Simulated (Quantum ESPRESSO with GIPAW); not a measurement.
# Li₂SO₄·H₂O: what parts the ¹⁷O shieldings of O(1) and O(5)

Li₂SO₄·H₂O in the monoclinic space group P2₁. Shieldings were computed by the GIPAW method with LDA in Quantum ESPRESSO, after the atoms had been relaxed with PBEsol-D3(BJ) in the given cell. The method adds up four parts: the currents of the core electrons, of the valence electrons as smooth waves, and two corrections for what these waves miss close to the nucleus, one diamagnetic and one paramagnetic.

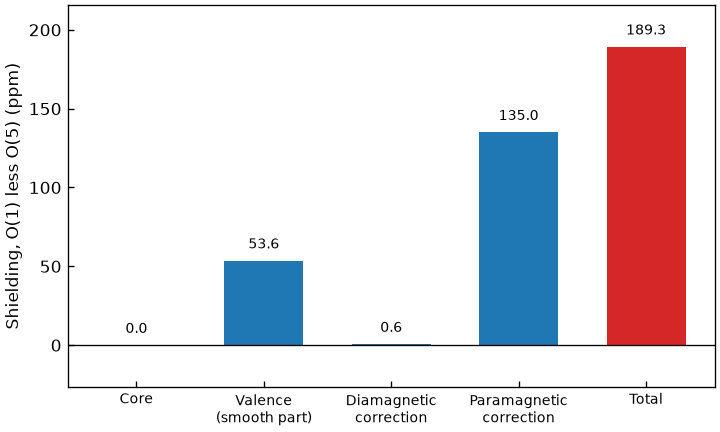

| site | neighbours | core | valence | diamagnetic corr. | paramagnetic corr. | shielding (ppm) |
| --- | --- | --- | --- | --- | --- | --- |
| O(5) | one S and one Li at 1.49 to 1.92 Å | 269.6 | 20.4 | 18.3 | −238.9 | 69.3 |
| O(3) | one S and two Li at 1.50 to 1.97 Å | 269.6 | 22.3 | 18.3 | −234.3 | 75.9 |
| O(4) | one S and two Li at 1.49 to 1.93 Å | 269.6 | 22.4 | 18.4 | −233.8 | 76.6 |
| O(2) | one S and two Li at 1.50 to 1.97 Å | 269.6 | 23.4 | 18.3 | −231.5 | 79.8 |
| O(1) | the oxygen of a water molecule | 269.6 | 74.0 | 18.9 | −103.9 | 258.6 |

O(1) is shielded by 189.3 ppm more than O(5). Most of this, 135.0 ppm, comes from the paramagnetic correction. The core part is that of the free atom and so the same on both. The paramagnetic part depends on how easily the field mixes filled with empty states around the atom, which is where neighbours and bonds tell.

Wall times in the study that this comes from, which may hold more runs than are used here (LDA, Li2H2SO5, 20 atoms, k-mesh 3×3×2, cutoff 115 Ry), all on 4 MPI ranks of Arm Neoverse V1, shared host:

| program | run | wall time |
| --- | --- | --- |
| Quantum ESPRESSO's pw.x | SCF | 4.8 min |
| Quantum ESPRESSO's gipaw.x | NMR shieldings | 35 min |

Each time is that of one step. Some steps read the files of earlier runs, which need not all be listed here.

[This study's Quantum ESPRESSO runs used a patched development version (8.0dev).]
